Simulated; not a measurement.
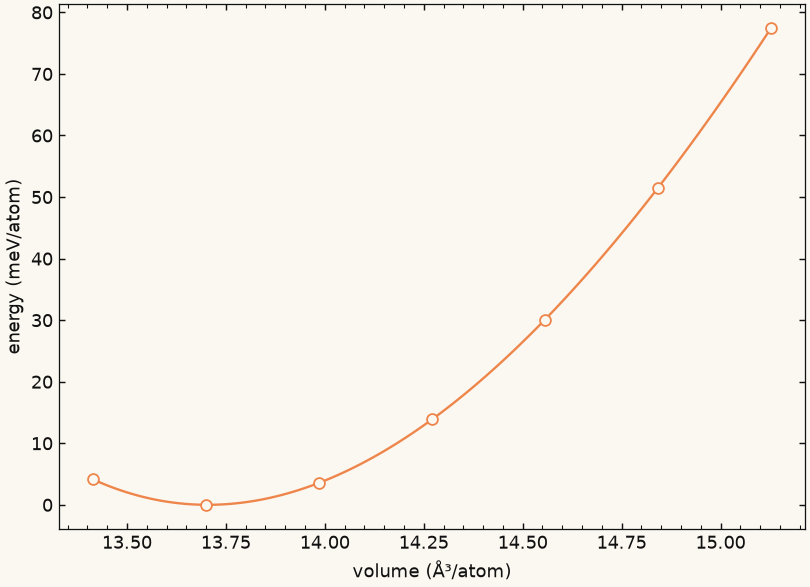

The plot gives the computed energy against volume for CoPd₃, space group Pm-3m (No. 221).

The given structure:
```xyz
4
Lattice="3.8504 0.0000 0.0000 0.0000 3.8504 0.0000 0.0000 0.0000 3.8504" Properties=species:S:1:pos:R:3 pbc="T T T"
Pd    1.9252    1.9252    0.0000
Pd    1.9252    0.0000    1.9252
Pd    0.0000    1.9252    1.9252
Co    0.0000    0.0000    0.0000
```

How it was computed, with an electronic-structure code: all-electron LAPW DFT, collinear spins; energies at scaled volumes of the given cell, shape and fractions fixed, counted from the fit's minimum, third-order Birch-Murnaghan fit. Level: PBEsol, collinear spin.

k mesh 7×7×7; occupations Fermi–Dirac; smearing width 0.05 eV; potentials all electron LAPW, scalar relativistic; program settings basis error eV/atom 0.001.

This calculation gives: equilibrium volume 13.70 Å³/atom and bulk modulus 206 GPa.

Now Co is replaced by Gd on all its sites, which gives GdPd₃ in the same structure. Predict the effect.

The equilibrium volume rises from 13.70 to 16.88 Å³/atom (+23 %) and the bulk modulus falls from 206 to 145 GPa (−30 %).

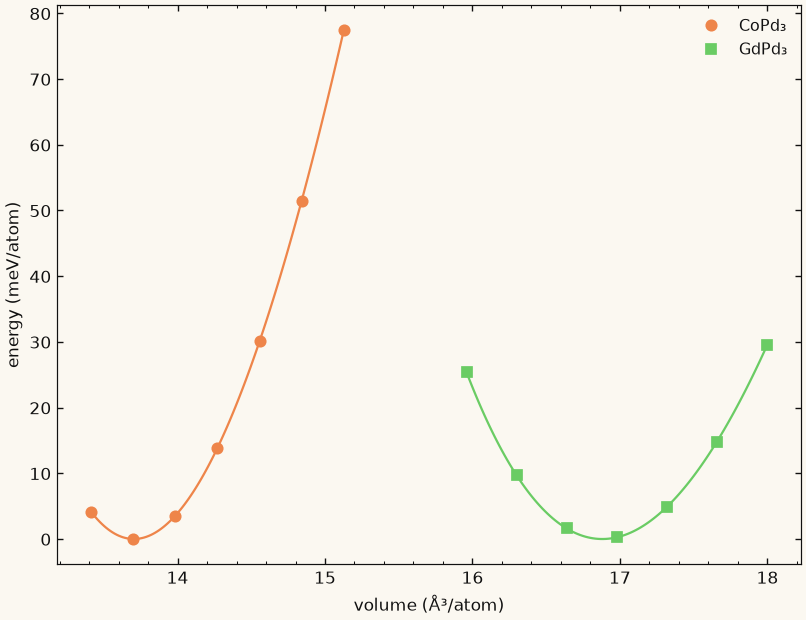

The two results together.

V0 and the bulk modulus come from third-order Birch–Murnaghan fits.

Run times: of two timed runs behind this (PBEsol equation of state; inputs of 4 atoms), the shorter needed 2.2 min of wall time and the longer 2.3 min, on 4 threads of Arm Neoverse V2. The hosts were shared, and the program was a development build.
